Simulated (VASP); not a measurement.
# Vibrational modes of ZrSiS

ZrSiS, tetragonal, space group P4/nmm (No. 129); a = 3.549 Å and c = 8.146 Å. The arrows show how the atoms move in three of the vibrations at the zone centre; half a period later all arrows turn round. Modes computed with r²SCAN in VASP (8 × 8 × 4 k-points), at the computed lattice constants.

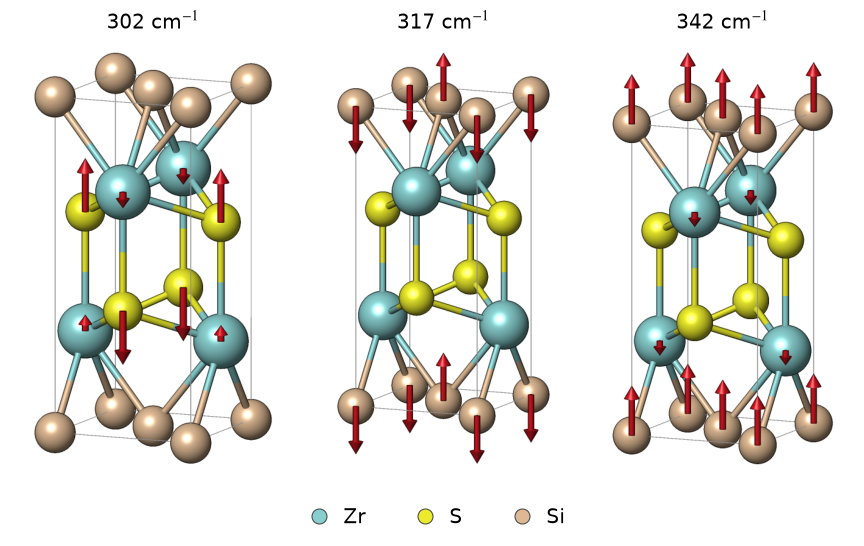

The mode at 302 cm⁻¹: only Zr and S atoms move. The mode at 317 cm⁻¹: only Si atoms move. The mode at 342 cm⁻¹: Si has 78 % of the kinetic energy.

Measured cost: 12 min on 8 MPI ranks of Intel Xeon 6975P-C (Granite Rapids), shared host (VASP, finite displacements, r2SCAN, ZrSiS, 6 atoms, k-mesh 8×8×4, cutoff 450 eV).
